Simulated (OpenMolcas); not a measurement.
# Mo⁴⁺ among point charges: CASSCF and CASPT2 levels and susceptibility

Aim: the splitting of the states of Mo⁴⁺ in the field of 4 point charges, its lowest levels with spin-orbit coupling and its magnetic susceptibility.

Program: OpenMolcas 26.06. Level of theory: state-averaged CASSCF and CASPT2, spin-orbit coupling by RASSI with atomic mean-field integrals. These are calculated values, not measurements, unless marked.

### Step 1. Starting point

* Species: Mo⁴⁺ (molybdenum, Z = 42, 38 electrons)
* Basis: ANO-RCC-VDZP [6s5p3d1f], 43 functions
* Scalar Hamiltonian: DKH2, point nucleus
* Inactive shells: 1s 2s 2p 3s 3p 3d 4s 4p
* Active space: 2 electrons in 5 orbitals (4d)
* Some configurations of this space: 4d²
* Orbitals: optimised for each spin and parity, averaged over all roots

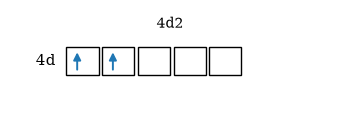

Outer shells as boxes.

The ion sits among 4 point charges of -2 e arranged as a tetrahedron (Td), 1.85 Å from the ion.

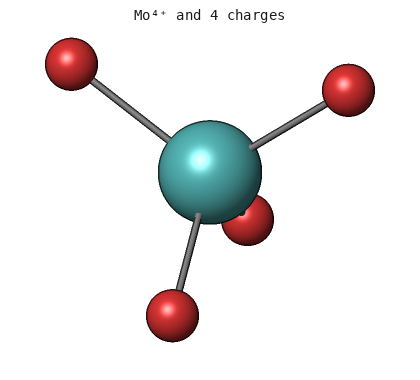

The ion and the point charges (red).

Each step is its own input file, run in one work folder so that later steps find the files of earlier ones. Labels, J, g values, rates, χT and fits are worked out afterwards by a script from the matrices that RASSI stores.

### Step 2. GATEWAY and SEWARD: basis and integrals

a.inp

```
&GATEWAY
Coord
1

Mo 0.0 0.0 0.0
Basis=ANO-RCC-VDZP
Group=NoSym
NoMove
AngMom=0.0 0.0 0.0
AMFI
XField
4 Angstrom 0
1.068098 1.068098 1.068098 -2.000000
1.068098 -1.068098 -1.068098 -2.000000
-1.068098 1.068098 -1.068098 -2.000000
-1.068098 -1.068098 1.068098 -2.000000
&SEWARD
```

Started as:

```console
$ OMP_NUM_THREADS=1 MOLCAS_MEM=1689 MOLCAS_PROJECT=a pymolcas a.inp > a.log
```

Standard output:

```text
Basis set label: MO.ANO-RCC...6S5P3D1F.

      Electronic valence basis set:
      ------------------
      Associated Effective Charge  42.000000 au
      Associated Actual Charge     42.000000 au
      Nuclear Model: Point charge

      Shell  nPrim  nBasis  Cartesian Spherical Contaminant
         s      21       6        X
         p      18       5        X
         d      13       3                 X
         f       6       1                 X
                  Relativistic Douglas-Kroll-Hess integrals:
                    - DKH order of Hamiltonian: 2
                    - DKH order of Properties : 0
                  Atomic mean-field integrals
```

### Step 3. CASSCF: triplets, 10 roots

a.inp

```
&RASSCF
FileOrb=start.orb
Symmetry=1
Spin=3
nActEl=2 0 0
Inactive=18
Ras2=5
CIRoot=10 10 1
SDav=10
CIMx=300
Iter=120 100
PrWF=0.3
OrbListing=Nothing
MaxOrb=0
>>> COPY $Project.JobIph JOB001
```

Started as:

```console
$ OMP_NUM_THREADS=1 MOLCAS_MEM=1689 MOLCAS_PROJECT=a pymolcas a.inp > a.log
```

start.orb holds the contracted functions of the basis, ordered by shell, or the orbitals of the step before.

Standard output:

```text
Wave function specifications:
      -----------------------------

      Number of closed shell electrons          36
      Number of electrons in active shells       2
      Max number of holes in RAS1 space          0
      Max nr of electrons in RAS3 space          0
      Number of inactive orbitals               18
      Number of active orbitals                  5
      Number of secondary orbitals              20
      Spin quantum number                      1.0
      State symmetry                             1
Orbital specifications:
      -----------------------

      Symmetry species                           1
                                                 a
      Frozen orbitals                            0
      Inactive orbitals                         18
      Active orbitals                            5
      RAS1 orbitals                              0
      RAS2 orbitals                              5
      RAS3 orbitals                              0
      Secondary orbitals                        20
      Deleted orbitals                           0
      Number of basis functions                 43
      Number of CSFs                            10
      Number of root(s) required                10
      Iter CI   SX   CI       RASSCF       Energy    max ROT     max BLB   max BLB  Level Ln srch  Step   QN
          iter iter root      energy       change     param      element    value   shift minimum  type update
 Nr of preliminary CI iterations:   1
      Total energies have been shifted. Add                -4000.00 au
        1   1    7    0   -51.44051094    0.00E+00  -1.90E-01*  16  29 1 -3.29E-01*  0.41   0.00    SX    NO
        2   1    7    0   -51.65181424   -2.11E-01* -3.81E-02   14  36 1  4.28E-02*  0.47   0.00    SX    NO
        3   1    7    0   -51.65974937   -7.94E-03* -1.38E-02   18  31 1  8.45E-03*  0.48   0.00    SX    NO
        4   1    6    0   -51.66038190   -6.33E-04* -5.28E-03   18  19 1  2.99E-03*  0.48   0.00    SX    NO
        5   1    5    0   -51.66045303   -7.11E-05* -2.93E-03   18  19 1  1.25E-03*  0.48   1.56    LS   YES
        6   1    6    0   -51.66046360   -1.06E-05*  5.06E-04   18  31 1 -5.76E-04*  0.48   1.01    QN   YES
        7   1    5    0   -51.66046469   -1.09E-06*  2.72E-04   18  31 1 -2.13E-04*  0.48   1.54    LS   YES
        8   1    5    0   -51.66046484   -1.52E-07*  4.24E-05   12  21 1 -1.01E-04*  0.48   1.00    QN   YES
        9   1    5    0   -51.66046485   -1.11E-08*  1.42E-05   18  28 1  1.64E-05   0.48   1.18    QN   YES
       10   1    4    0   -51.66046485   -7.90E-10   3.21E-06   10  19 1  3.27E-06   0.48   1.11    QN   YES
      Convergence after 10 iterations
       11   1    4    0   -51.66046485   -2.05E-11   3.21E-06   18  19 1 -8.49E-07   0.48   1.11    QN   YES
      Natural orbitals and occupation numbers for root  1
      sym 1:   0.000000   0.000000   1.000000   0.000000   1.000000
      Natural orbitals and occupation numbers for root  2
      sym 1:   0.870719   0.129281   0.870719   0.000000   0.129281
      Natural orbitals and occupation numbers for root  3
      sym 1:  -0.000000   0.790933   0.790933   0.209067   0.209067
::    RASSCF root number  1 Total energy:  -4051.70774137
::    RASSCF root number  2 Total energy:  -4051.68229556
::    RASSCF root number  3 Total energy:  -4051.68229556
::    RASSCF root number  4 Total energy:  -4051.68229556
::    RASSCF root number  5 Total energy:  -4051.66460490
::    RASSCF root number  6 Total energy:  -4051.66460490
::    RASSCF root number  7 Total energy:  -4051.66460490
::    RASSCF root number  8 Total energy:  -4051.61873526
::    RASSCF root number  9 Total energy:  -4051.61873526
::    RASSCF root number 10 Total energy:  -4051.61873526
```

### Step 4. Reference wave functions, singlets, 15 roots

a.inp

```
&RASSCF
FileOrb=start.orb
Symmetry=1
Spin=1
nActEl=2 0 0
Inactive=18
Ras2=5
CIRoot=15 15 1
SDav=15
CIMx=300
Iter=120 100
PrWF=0.3
OrbListing=Nothing
MaxOrb=0
>>> COPY $Project.JobIph JOB002
```

Standard output:

```text
Wave function specifications:
      -----------------------------

      Number of closed shell electrons          36
      Number of electrons in active shells       2
      Max number of holes in RAS1 space          0
      Max nr of electrons in RAS3 space          0
      Number of inactive orbitals               18
      Number of active orbitals                  5
      Number of secondary orbitals              20
      Spin quantum number                      0.0
      State symmetry                             1
Orbital specifications:
      -----------------------

      Symmetry species                           1
                                                 a
      Frozen orbitals                            0
      Inactive orbitals                         18
      Active orbitals                            5
      RAS1 orbitals                              0
      RAS2 orbitals                              5
      RAS3 orbitals                              0
      Secondary orbitals                        20
      Deleted orbitals                           0
      Number of basis functions                 43
      Number of CSFs                            15
      Number of root(s) required                15
      Iter CI   SX   CI       RASSCF       Energy    max ROT     max BLB   max BLB  Level Ln srch  Step   QN
          iter iter root      energy       change     param      element    value   shift minimum  type update
 Nr of preliminary CI iterations:   1
      Total energies have been shifted. Add                -4000.00 au
        1   1    6    0   -51.60250194    0.00E+00  -9.95E-03   19  32 1 -5.10E-03*  0.48   0.00    SX    NO
        2   1    6    0   -51.60294181   -4.40E-04*  3.80E-03   16  29 1 -3.69E-03*  0.48   0.00    SX    NO
        3   1    6    0   -51.60299245   -5.06E-05*  1.88E-03   16  29 1 -1.24E-03*  0.48   0.00    SX    NO
        4   1    5    0   -51.60300098   -8.53E-06*  9.10E-04   16  29 1 -4.90E-04*  0.47   0.00    SX    NO
        5   1    5    0   -51.60300263   -1.65E-06*  7.45E-04   16  29 1 -1.89E-04*  0.47   1.82    LS   YES
        6   1    5    0   -51.60300305   -4.20E-07*  5.99E-05   16  29 1  5.73E-05   0.47   1.00    QN   YES
        7   1    4    0   -51.60300307   -1.47E-08*  3.00E-05   16  29 1  1.84E-05   0.47   1.52    QN   YES
        8   1    3    0   -51.60300307   -1.95E-09   2.69E-07   16  26 1 -8.88E-07   0.47   1.00    QN   YES
      Convergence after  8 iterations
        9   1    3    0   -51.60300307   -5.46E-12   2.69E-07   16  26 1 -1.94E-07   0.47   1.00    QN   YES
      Natural orbitals and occupation numbers for root  1
      sym 1:   0.056172   0.050898   0.946400   0.000130   0.946400
      Natural orbitals and occupation numbers for root  2
      sym 1:   0.020569   0.015295   0.946400   0.071337   0.946400
      Natural orbitals and occupation numbers for root  3
      sym 1:   0.147493   0.665406   0.511626   0.229779   0.445695
::    RASSCF root number  1 Total energy:  -4051.65036002
::    RASSCF root number  2 Total energy:  -4051.65036002
::    RASSCF root number  3 Total energy:  -4051.62586210
::    RASSCF root number  4 Total energy:  -4051.62586210
::    RASSCF root number  5 Total energy:  -4051.62586210
::    RASSCF root number  6 Total energy:  -4051.61686934
::    RASSCF root number  7 Total energy:  -4051.60751454
::    RASSCF root number  8 Total energy:  -4051.60751454
::    RASSCF root number  9 Total energy:  -4051.60751454
::    RASSCF root number 10 Total energy:  -4051.59179490
::    RASSCF root number 11 Total energy:  -4051.59179490
::    RASSCF root number 12 Total energy:  -4051.58651907
::    RASSCF root number 13 Total energy:  -4051.58651907
::    RASSCF root number 14 Total energy:  -4051.58651907
::    RASSCF root number 15 Total energy:  -4051.48417972
```

### Step 5. State interaction with spin-orbit coupling

a.inp

```
&RASSI
NrOfJobIphs=2 10 15
1 2 3 4 5 6 7 8 9 10
1 2 3 4 5 6 7 8 9 10 11 12 13 14 15
IphNames
JOB001
JOB002
EJob
SpinOrbit
DIPRint=1.0
SOCoupling=1000.0
Subsets=2
Property=9
'ANGMOM' 1 'ANGMOM' 2 'ANGMOM' 3 'MLTPL  1' 1 'MLTPL  1' 2 'MLTPL  1' 3
'AMFI' 1 'AMFI' 2 'AMFI' 3
SOProperty=3
'ANGMOM' 1 'ANGMOM' 2 'ANGMOM' 3
```

Standard output:

```text
SPIN-FREE ENERGIES:
  (Shifted by EMIN (a.u.) =      -4051.7077413729)

 SF State       Relative EMIN(au)   Rel lowest level(eV)    D:o, cm**(-1)      L_eff

     1             0.0000000000        0.0000000000              0.0000         3.0
     2             0.0254458112        0.6924157960           5584.7100         3.0
     3             0.0254458112        0.6924157960           5584.7100         3.0
     4             0.0254458112        0.6924157960           5584.7100         3.0
     5             0.0431364770        1.1738033366           9467.3624         2.9
     6             0.0431364770        1.1738033366           9467.3624         2.9
     7             0.0431364770        1.1738033366           9467.3624         2.9
    11             0.0573813562        1.5614262472          12593.7520         2.5
    12             0.0573813562        1.5614262472          12593.7520         2.5
    13             0.0818792706        2.2280484591          17970.4227         2.3
    14             0.0818792706        2.2280484591          17970.4227         2.3
    15             0.0818792706        2.2280484591          17970.4227         2.3
    10             0.0890061096        2.4219796255          19534.5831         1.1
     8             0.0890061096        2.4219796255          19534.5831         1.1
     9             0.0890061096        2.4219796255          19534.5831         1.1
    16             0.0908720319        2.4727539586          19944.1057         3.9
    17             0.1002268300        2.7273109840          21997.2466         3.9
    18             0.1002268300        2.7273109840          21997.2466         3.9
    19             0.1002268300        2.7273109840          21997.2466         3.9
    20             0.1159464761        3.1550643447          25447.3101         3.6
    21             0.1159464761        3.1550643447          25447.3101         3.6
    22             0.1212223060        3.2986269914          26605.2209         3.7
    23             0.1212223060        3.2986269914          26605.2209         3.7
    24             0.1212223060        3.2986269914          26605.2209         3.7
    25             0.2235616542        6.0834225214          49066.1116         0.5
     Dipole printing threshold changed to   1.00000000E+00

++ Dipole transition strengths (spin-free states):
   -----------------------------------------------
     for osc. strength at least  1.00000000E+00

  ( Max oscillator strength is only    2.3361760558472840E-004 )
--
Eigenvalues of complex Hamiltonian:
   -----------------------------------
  (Shifted by EMIN (a.u.) =      -4051.7077413729)

 SO State       Relative EMIN(au)   Rel lowest level(eV)    D:o, cm**(-1)     J-value

     1            -0.0015192103        0.0000000000              0.0000         2.3
     2            -0.0015192103        0.0000000000              0.0000         2.3
     3            -0.0015192103        0.0000000000              0.0000         2.3
     4             0.0227722290        0.6610037387           5331.3547         2.2
     5             0.0227722290        0.6610037387           5331.3547         1.9
     6             0.0235743374        0.6828302203           5507.3971         2.3
     7             0.0246125190        0.7110805798           5735.2517         2.5
     8             0.0246125190        0.7110805798           5735.2517         2.6
     9             0.0246125190        0.7110805798           5735.2517         2.5
    10             0.0256422919        0.7391021284           5961.2607         2.7
    11             0.0256422919        0.7391021284           5961.2607         2.4
    12             0.0256422919        0.7391021284           5961.2607         2.4
    13             0.0411724414        1.1616990254           9369.7345         2.4
    14             0.0411724414        1.1616990254           9369.7345         2.4
    15             0.0411724414        1.1616990254           9369.7345         2.4
    16             0.0423150619        1.1927913112           9620.5107         2.6
    17             0.0423150619        1.1927913112           9620.5107         2.9
    18             0.0463084155        1.3014559980          10496.9505         3.0
    19             0.0463084155        1.3014559980          10496.9505         2.3
    20             0.0463084155        1.3014559980          10496.9505         3.3
    21             0.0480396719        1.3485658857          10876.9174         3.0
    22             0.0581126908        1.6226666932          13087.6895         1.9
    23             0.0581126908        1.6226666932          13087.6895         2.0
    24             0.0793580922        2.2007835179          17750.5162         1.9
    25             0.0793580922        2.2007835179          17750.5162         1.5
    26             0.0793580922        2.2007835179          17750.5162         1.8
    27             0.0848256146        2.3495623809          18950.4986         0.7
    28             0.0872018865        2.4142240340          19472.0300         1.0
    29             0.0872018865        2.4142240340          19472.0300         1.0
    30             0.0872018865        2.4142240340          19472.0300         1.0
    31             0.0913198024        2.5262782337          20375.8081         2.0
    32             0.0913198024        2.5262782337          20375.8081         1.2
    33             0.0913847170        2.5280446499          20390.0552         3.0
    34             0.0936454521        2.5895623861          20886.2292         1.9
    35             0.0936454521        2.5895623860          20886.2292         1.9
    36             0.0936454521        2.5895623860          20886.2292         1.3
    37             0.1005341076        2.7770122501          22398.1143         3.6
    38             0.1005341076        2.7770122501          22398.1143         1.7
    39             0.1005341076        2.7770122501          22398.1143         3.7
    40             0.1163964459        3.2086484660          25879.4952         2.7
    41             0.1163964459        3.2086484660          25879.4952         3.0
Weights of the five most important spin-orbit-free states for each spin-orbit state.

 SO State  Total energy (au)           Spin-free states, spin, and weights
 -------------------------------------------------------------------------------------------------------
    1        -0.001519       1 1.0  0.9470    3 1.0  0.0205    4 1.0  0.0148    2 1.0  0.0144   15 0.0  0.0012
    2        -0.001519       1 1.0  0.9470    2 1.0  0.0247    4 1.0  0.0160    3 1.0  0.0090   13 0.0  0.0018
    3        -0.001519       1 1.0  0.9470    3 1.0  0.0202    4 1.0  0.0189    2 1.0  0.0106   14 0.0  0.0017
    4         0.022772       3 1.0  0.3916    4 1.0  0.3497    2 1.0  0.0860    6 1.0  0.0652    7 1.0  0.0509
    5         0.022772       2 1.0  0.4655    4 1.0  0.2018    3 1.0  0.1599    5 1.0  0.0683    7 1.0  0.0447
    6         0.023574       4 1.0  0.3333    2 1.0  0.3333    3 1.0  0.3333    6 1.0  0.0000    5 1.0  0.0000
    7         0.024613       4 1.0  0.4440    2 1.0  0.4060    1 1.0  0.0503    3 1.0  0.0427    6 1.0  0.0264
    8         0.024613       4 1.0  0.4324    3 1.0  0.4102    1 1.0  0.0503    2 1.0  0.0502    5 1.0  0.0251
    9         0.024613       3 1.0  0.4398    2 1.0  0.4366    1 1.0  0.0503    5 1.0  0.0251    6 1.0  0.0191
   10         0.025642       4 1.0  0.4669    3 1.0  0.4586    2 1.0  0.0422    5 1.0  0.0147    7 1.0  0.0132
   11         0.025642       4 1.0  0.4840    2 1.0  0.4182    3 1.0  0.0655    7 1.0  0.0152    6 1.0  0.0143
   12         0.025642       2 1.0  0.5073    3 1.0  0.4436    4 1.0  0.0168    5 1.0  0.0148    6 1.0  0.0136
```

These steps took 4.9 s in all on 1 thread of Arm Neoverse V2, shared host.

States without spin-orbit coupling:

| state | degeneracy | E (cm-1) | free-ion L (%) |
| --- | --- | --- | --- |
| 3A2 | 1 | 0 | F (100) |
| 3T2 | 3 | 5585 | F (100) |
| 3T1 | 3 | 9467 | F (95) |
| 1E | 2 | 12594 | D (78) |
| 1T2 | 3 | 17970 | D (87) |
| 3T1 | 3 | 19535 | P (95) |
| 1A1 | 1 | 19944 | G (96) |
| 1T1 | 3 | 21997 | G (100) |
| 1E | 2 | 25447 | G (78) |
| 1T2 | 3 | 26605 | G (87) |
| 1A1 | 1 | 49066 | S (96) |

With spin-orbit coupling:

| E (cm-1) | Degeneracy | Label | 2S+1 |
| --- | --- | --- | --- |
| 0.0 | 3 | T2 | 3 |
| 5331 | 2 | E | 3 |
| 5507 | 1 | A2 | 3 |
| 5735 | 3 | T2 | 3 |
| 5961 | 3 | T1 | 3 |
| 9370 | 3 | T2 | 3 |
| 9621 | 2 | E | 3 |
| 10497 | 3 | T1 | 3 |
| 10877 | 1 | A1 | 3 |
| 13088 | 2 | E | 1 |
| 17751 | 3 | T2 | 1 |
| 18950 | 1 | A1 | 3 |
| 19472 | 3 | T1 | 3 |
| 20376 | 2 | E | 3 |
| 20390 | 1 | A1 | 1 |
| 20886 | 3 | T2 | 3 |
| 22398 | 3 | T1 | 1 |
| 25879 | 2 | E | 1 |
| 27010 | 3 | T2 | 1 |
| 49539 | 1 | A1 | 1 |

Powder χT (cm³ K/mol): 0.45 at 2 K, 0.45 at 5 K, 0.45 at 10 K, 0.46 at 20 K, 0.47 at 50 K, 0.48 at 100 K, 0.50 at 150 K, 0.52 at 200 K, 0.53 at 250 K, 0.55 at 300 K.

A ligand-field fit to the states below 45000 cm-1 gives 10Dq = -5590 cm-1, B = 816 cm-1 and C = 3371 cm-1 (C/B = 4.13), with a deviation of 182 cm-1.

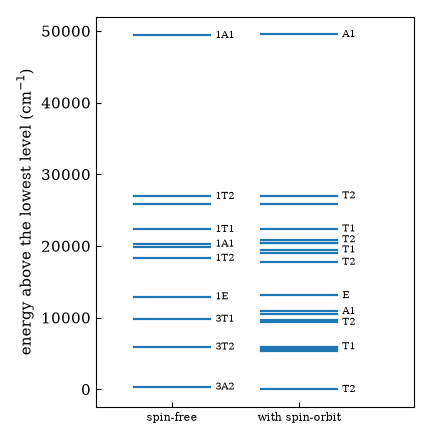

The states in the field without (left) and with (right) spin-orbit coupling.

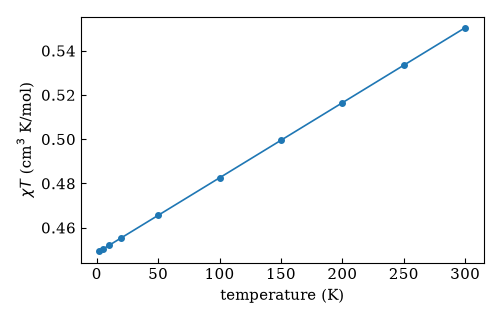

χT against temperature.

Orbitals of the lowest block (energies include the constant potential of the surroundings):

| shell | space | energy (hartree) | mean occupation | ⟨r²⟩ (bohr²) |
| --- | --- | --- | --- | --- |
| 1s | inactive | -738.2484 | 2.000 | 0.00163 |
| 2s | inactive | -106.6896 | 2.000 | 0.0277 |
| 2p | inactive | -95.1443 | 6.000 | 0.0219 |
| 3s | inactive | -18.9856 | 2.000 | 0.208 |
| 3p | inactive | -15.0884 | 6.000 | 0.213 |
| 3d | inactive | -8.7261 | 10.000 | 0.205 |
| 4s | inactive | -2.3867 | 2.000 | 1.38 |
| 4p | inactive | -1.1986 | 6.000 | 1.64 |
| 4d | RAS2 |  | 2.000 | 2.98 |

(Continued in part 2 of 2.)
